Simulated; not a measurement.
# Relaxation around Sb on the H site in BeH₂

Sb on the H site in BeH₂, a crystal with space group Ibam: charge state +1, in a supercell of 72 atoms whose total spin moment was set to 3 μB. The atoms were relaxed with PBEsol.

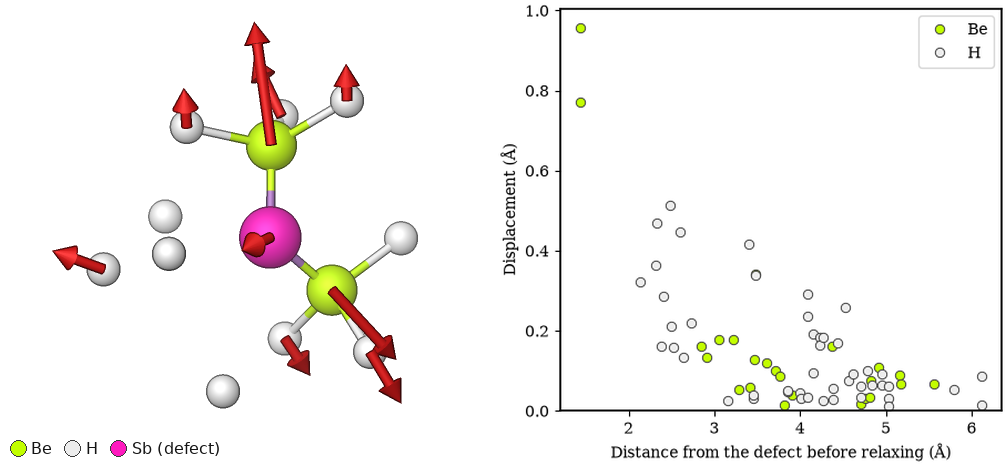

Left: the surroundings of the defect before relaxing, with arrows 2 times as long as the displacements. Right: how far each other atom moves.

The nearest neighbours of the Sb atom are two Be. Their distance from it grows from 1.44 to 2.48 Å on average. They don't all do so alike: afterwards they lie between 2.42 and 2.54 Å away. Three H from farther out come as near as that, 2.31–2.50 Å away. Sb itself leaves the site's centre by 0.37 Å. The largest displacement of another atom is 0.96 Å; beyond 4.0 Å, half the shortest distance between a defect and its periodic image, no atom moves by more than 0.30 Å.

Cost of the run (relaxation of atoms, PBEsol, spin-polarised, Be24SbH47, 72 atoms, charge +1, k-mesh 1×1×1, cutoff 420 eV): 51 s of wall time on 4 threads of Arm Neoverse V2, shared host.
